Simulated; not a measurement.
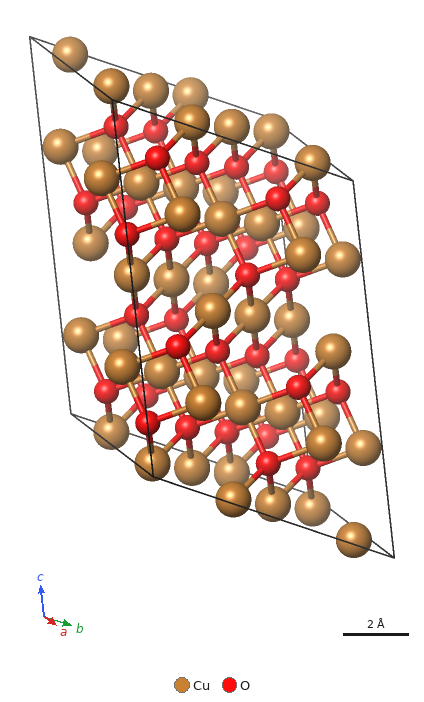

Fig. 1: The structure (ball-and-stick view of the cell of the calculation, seen slightly off an axis). Near neighbours in the crystal (not all of them lie inside the picture): Cu has 4 O at 1.95 Å; O has 4 Cu at 1.95 Å.

**Run report: CuO, single-point calculation (part 1 of 2)**

- system: CuO (Cccm, 64 atoms in the cell)
- method: DFT PBE, scalar-relativistic, plane waves, PAW, no spin polarisation

The structure derives from a Materials Project entry.

**The program's output**
```
Engine: dft, aarch64-unknown-linux-gnu
Pseudopotentials: kind: paw
Pseudopotential: Cu, paw, valence charge 19, recommended cutoff 420 eV (normal), Cu.paw
Pseudopotential: O, paw, valence charge 6, recommended cutoff 420 eV (normal), O.paw
Functional definition: PBE
  parameter kappa = 0.804
  parameter beta = 0.06672455060314922
  exchange = pbe_x(kappa = kappa, mu = beta*pi^2/3)
  correlation = pbe_c(beta = beta)
Crystal: 64 atoms, lattice volume = 707.418 Å³
Basis set: ecut = 420 eV, 13865 PW (Γ), exchange–correlation on 108×120×160 points (8 copies of the dense FFT grid, shifted against one another)
Bands: 480, of which v1, the nominal top of the filled ones, is band 400 counted from 1 (399 counted from 0)
Symmetry: 128 space group operations
Space group: Cccm (ITA 66), of the structure as read, at distance tolerance 8.9e-5 Å
k-points: 5 of 8
Non-local potential: Cu, projectors of the file, l = 0: 3, l = 1: 2, l = 2: 3, l = 3: 1
Non-local potential: O, projectors of the file, l = 0: 2, l = 1: 2, l = 2: 1
PAW form: soft (Blöchl's): semilocal exchange-correlation on the pseudo side does not see the compensation charge
PAW one-centre angular grid: Cu, 590 points (default); XC on 64 Gauss nodes
PAW one-centre angular grid: O, 110 points (default); XC on 64 Gauss nodes
Initial density: superposition of atomic densities (neutral atoms: chi_scale 0, normalization atom), corrected by the library's trained network
Initial wavefunctions: pseudopotential atomic-orbital guess
Functional: x = pbe(κ = 0.804, μ = 0.2195149727645171), c = pbe(β = 0.06672455060314922)
SCF iter   1: F=—  HF=-230120.988061 eV  |F-HF|=—  |Δ(HF+E_count)|=         —  Δρ=4.96e-3  dr2=6.26e-2  ethr=1.77e-3  ⟨swp⟩=5.0  Hψ=8285  notcnv=0  defer=163
preconditioner: auto → LDOS  [metal: Δε(μ)=0.010 eV  Ē_g=11.063 eV  σ=0.050 eV  W_gap=0.12  n_scr=256 (ndim 8)  ℏωp=32.6 eV  f_vac=0.044  D(μ)=41.93/eV (n_scr^D=426)  β→1.0]
SCF iter   2: F=—  HF=-230120.982595 eV  |F-HF|=—  |Δ(HF+E_count)|=   5.47e-3  Δρ=1.55e-3  dr2=5.66e-3  ethr=7.83e-6  ⟨swp⟩=2.4  Hψ=3972  notcnv=0  defer=284
SCF iter   3: F=—  HF=-230120.981408 eV  |F-HF|=—  |Δ(HF+E_count)|=   1.19e-3  Δρ=3.72e-4  dr2=6.99e-4  ethr=7.08e-7  ⟨swp⟩=2.0  Hψ=3441  notcnv=0  defer=284
SCF iter   4: F=—  HF=-230120.981444 eV  |F-HF|=—  |Δ(HF+E_count)|=   3.63e-5  Δρ=3.94e-4  dr2=6.86e-4  ethr=8.74e-8  ⟨swp⟩=2.0  Hψ=4081  notcnv=0  defer=284
SCF iter   5: F=—  HF=-230120.981326 eV  |F-HF|=—  |Δ(HF+E_count)|=   1.18e-4  Δρ=2.35e-4  dr2=2.47e-4  ethr=8.57e-8  ⟨swp⟩=2.0  Hψ=2187  notcnv=0  defer=284
SCF iter   6: F=—  HF=-230120.980934 eV  |F-HF|=—  |Δ(HF+E_count)|=   3.91e-4  Δρ=7.14e-5  dr2=2.29e-5  ethr=3.09e-8  ⟨swp⟩=2.0  Hψ=2746  notcnv=0  defer=284
SCF iter   7: F=—  HF=-230120.981357 eV  |F-HF|=—  |Δ(HF+E_count)|=   4.23e-4  Δρ=1.15e-5  dr2=6.14e-7  ethr=2.87e-9  ⟨swp⟩=2.0  Hψ=2916  notcnv=0  defer=284
SCF iter   8: F=-230120.981357 eV  HF=-230120.981357 eV  |F-HF|=1.51e-9  |Δ(HF+E_count)|=   6.81e-8  Δρ=8.32e-7  dr2=2.70e-9  ethr=1.25e-11  ⟨swp⟩=9.2  Hψ=9606  notcnv=0
SCF 1 converged in 8 iterations: F = -230120.981357 eV  dr2 = 2.70e-9
  greatest PAW one-centre occupation: 1.000 electrons in one spin orbital (limit 2), on the Cu atom at site 31 (counted from 0), in its partial waves of l = 0
SCF converged after 8 iterations
Free energy (F): -230120.981357 eV
Harris-Foulkes:  -230120.981357 eV  (|F-HF|=1.51e-9)
Internal energy: -230120.930000 eV  (E = F + TS)
E sigma→0 (E₀):  -230120.955679 eV
Entropy (-TS):   -0.051356 eV (-0.802 meV/atom)
Fermi energy:    10.891497 eV
--- Per-component energies (eV) ---
  E_band       = -14800.060389
  E_kinetic    = 15064.553087
  E_local      = -162236.260496  (includes V_loc(G=0)·N_el)
  E_nonlocal   = 14016.665346
  E_hartree    = 70229.973188
  E_xc         = -5175.367721
  E_vxc        = -6642.486660  (∫ρ·V_xc dr)
  E_paw        = -58198.122070  (= ΣΔE_a)
  E_vpaw       = -15462.544220  (= ΣTr[D̂ρ^β])
  E_aug_tail   = 0.089708  (compensation charges beyond the density's cutoff)
  E_ewald      = -103822.461043
  E_smearing   = -0.051356  (= −TS)
  E_closure    = 0.000000  (closes the sum)
  Σ components = -230120.981357   (vs F -230120.981357, Δ=0.00e0)
--- Forces (eV/Å), atoms counted from 1 ---
  atom   1  Cu     0.00000000    -0.00000000     0.00000000
  atom   2  Cu     0.00000000    -0.00000000     0.00000000
  atom   3  Cu     0.00000000    -0.00000000    -0.00000000
  atom   4  Cu     0.00000000     0.00000000    -0.00000000
  atom   5  Cu     0.00000000     0.00000000     0.00000000
  atom   6  Cu    -0.00000000     0.00000000     0.00000000
  atom   7  Cu     0.00000000     0.00000000     0.00000000
  atom   8  Cu     0.00000000    -0.00000000     0.00000000
  atom   9  Cu    -0.00000000     0.00000000     0.00000000
  atom  10  Cu    -0.00000000    -0.00000000     0.00000000
  atom  11  Cu     0.00000000     0.00000000     0.00000000
  atom  12  Cu     0.00000000    -0.00000000    -0.00000000
  atom  13  Cu    -0.00000000     0.00000000    -0.00000000
  atom  14  Cu    -0.00000000     0.00000000     0.00000000
  atom  15  Cu     0.00000000     0.00000000     0.00000000
  atom  16  Cu    -0.00000000     0.00000000     0.00000000
  atom  17  Cu     0.00000000    -0.00000000     0.00000000
  atom  18  Cu    -0.00000000    -0.00000000    -0.00000000
  atom  19  Cu    -0.00000000     0.00000000     0.00000000
  atom  20  Cu     0.00000000    -0.00000000    -0.00000000
  atom  21  Cu    -0.00000000     0.00000000    -0.00000000
  atom  22  Cu    -0.00000000    -0.00000000    -0.00000000
  atom  23  Cu    -0.00000000    -0.00000000    -0.00000000
  atom  24  Cu     0.00000000     0.00000000    -0.00000000
  atom  25  Cu     0.00000000     0.00000000     0.00000000
  atom  26  Cu    -0.00000000    -0.00000000     0.00000000
  atom  27  Cu     0.00000000     0.00000000    -0.00000000
  atom  28  Cu    -0.00000000     0.00000000     0.00000000
  atom  29  Cu     0.00000000     0.00000000     0.00000000
  atom  30  Cu     0.00000000     0.00000000     0.00000000
  atom  31  Cu     0.00000000     0.00000000     0.00000000
  atom  32  Cu     0.00000000     0.00000000     0.00000000
  atom  33  O     -0.00000000    -0.00000000     0.00000000
  atom  34  O     -0.00000000    -0.00000000     0.00000000
  atom  35  O      0.00000000    -0.00000000     0.00000000
  atom  36  O     -0.00000000    -0.00000000     0.00000000
  atom  37  O      0.00000000    -0.00000000    -0.00000000
  atom  38  O      0.00000000    -0.00000000     0.00000000
  atom  39  O     -0.00000000    -0.00000000     0.00000000
  atom  40  O      0.00000000    -0.00000000     0.00000000
  atom  41  O      0.00000000    -0.00000000     0.00000000
  atom  42  O     -0.00000000    -0.00000000    -0.00000000
  atom  43  O     -0.00000000    -0.00000000     0.00000000
  atom  44  O      0.00000000    -0.00000000     0.00000000
  atom  45  O     -0.00000000    -0.00000000    -0.00000000
  atom  46  O      0.00000000    -0.00000000     0.00000000
  atom  47  O     -0.00000000    -0.00000000     0.00000000
  atom  48  O     -0.00000000    -0.00000000     0.00000000
  atom  49  O     -0.00000000     0.00000000    -0.00000000
  atom  50  O      0.00000000     0.00000000    -0.00000000
  atom  51  O     -0.00000000     0.00000000    -0.00000000
  atom  52  O      0.00000000     0.00000000     0.00000000
  atom  53  O     -0.00000000     0.00000000    -0.00000000
  atom  54  O      0.00000000     0.00000000    -0.00000000
  atom  55  O     -0.00000000     0.00000000    -0.00000000
  atom  56  O     -0.00000000     0.00000000    -0.00000000
  atom  57  O     -0.00000000     0.00000000    -0.00000000
  atom  58  O      0.00000000     0.00000000    -0.00000000
  atom  59  O     -0.00000000     0.00000000    -0.00000000
  atom  60  O      0.00000000     0.00000000     0.00000000
  atom  61  O      0.00000000     0.00000000    -0.00000000
  atom  62  O     -0.00000000     0.00000000    -0.00000000
  atom  63  O      0.00000000     0.00000000    -0.00000000
  atom  64  O      0.00000000     0.00000000    -0.00000000
  max |Σ_I F_I| component: 3.08e-17 eV/Å
--- Band table (eV; the first three rows and the last of 5) ---
  k-point 0: bands = ["-101.8081", "-101.8080", "-101.8080", "-101.8078", "-101.8075", "-101.8075", "-101.8075", "-101.8075", "-101.8075", "-101.8075", ... 270 levels left out ..., "8.2250", "8.2250", "8.2551", "8.2551", "8.2551", "8.2551", "8.2651", "8.2651", "8.2702", "8.2702", "8.2702", "8.2702", "8.2760", "8.2760", "8.2760", "8.2760", "8.3263", "8.3263", "8.3269", "8.3269", "8.3307", "8.3493", "8.3493", "8.3697", "8.4309", "8.4309", "8.4309", "8.4309", "8.4559",
      "8.4559", "8.4559", "8.4559", "8.4872", "8.4930", "8.4930", "8.5198", "8.5385", "8.5385", "8.5402", "8.5517", "8.5542", "8.5644", "8.5644", "8.5740", "8.5740", "8.5748", "8.5748", "8.5826", "8.6138", "8.6265", "8.6265", "8.6405", "8.6405", "8.8074", "8.8074", "8.8074", "8.8074", "8.8106", "8.8106", "8.8106", "8.8106", "8.8370", "8.8370", "8.8370", "8.8370", "8.8587", "8.8587", "8.8587", "8.8587",
      "8.8666", "8.8666", "8.8666", "8.8666", "8.8671", "8.8671", "8.8671", "8.8671", "8.9047", "8.9047", "8.9997", "9.0062", "9.0062", "9.0293", "9.0293", "9.1034", "9.1034", "9.2057", "9.2057", "9.2057", "9.2057", "9.2112", "9.2112", "9.2112", "9.2112", "9.3134", "9.3469", "9.3469", "9.3519", "9.3519", "9.3938", "9.3938", "9.5000", "9.5000", "9.6923", "9.7457", "10.2937", "10.2937", "10.2937", "10.2937",
      "10.3542", "10.3542", "10.3542", "10.3542", "10.4039", "10.4039", "10.7458", "10.7458", "11.0199", "11.0199", "11.0213", "11.0213", "11.0213", "11.0213", "11.0944", "11.0944", "11.0944", "11.0944", "11.1178", "11.1178", "11.3644", "11.3644", "11.4813", "11.5765", "11.5765", "11.6693", "12.0265", "12.2938", "13.0612", "14.3675", "14.3675", "14.5626", "14.5626", "14.9193", "14.9193", "15.0277", "15.0277", "15.0277", "15.0277", "15.2029",
      "15.2029", "15.2786", "15.2786", "15.2786", "15.2786", "16.2165", "16.2165", "16.2165", "16.2165", "16.2884", "16.2884", "16.2884", "16.2884", "16.7751", "16.7751", "16.7876", "16.7876", "16.9855", "17.2697", "17.2697", "18.0782", "18.1636", "19.0477", "19.0477", "19.5522", "19.5522", "20.0350", "20.9526", "20.9526", "21.0684", "21.0684", "21.0684", "21.0684", "21.1486", "21.1486", "21.1486", "21.1486", "21.1956", "21.3928", "21.3928",
      "21.3928", "21.3928", "21.5921", "21.5921", "21.5921", "21.5921", "21.7691", "21.8022", "21.8022", "21.8022", "21.8022"]
```

Time and hardware: the run behind this (64 atoms in its input) needed 39 s of wall time on 8 threads of Arm Neoverse N1, with a peak memory of 6.9 GiB. Command: `dft run input.yaml --threads 8 --pin off --max-ram 16384MiB --backend cpu --events-out ev --progress --plain --runs-dir out`. The host was shared, so the time is rough. The program was a development build.
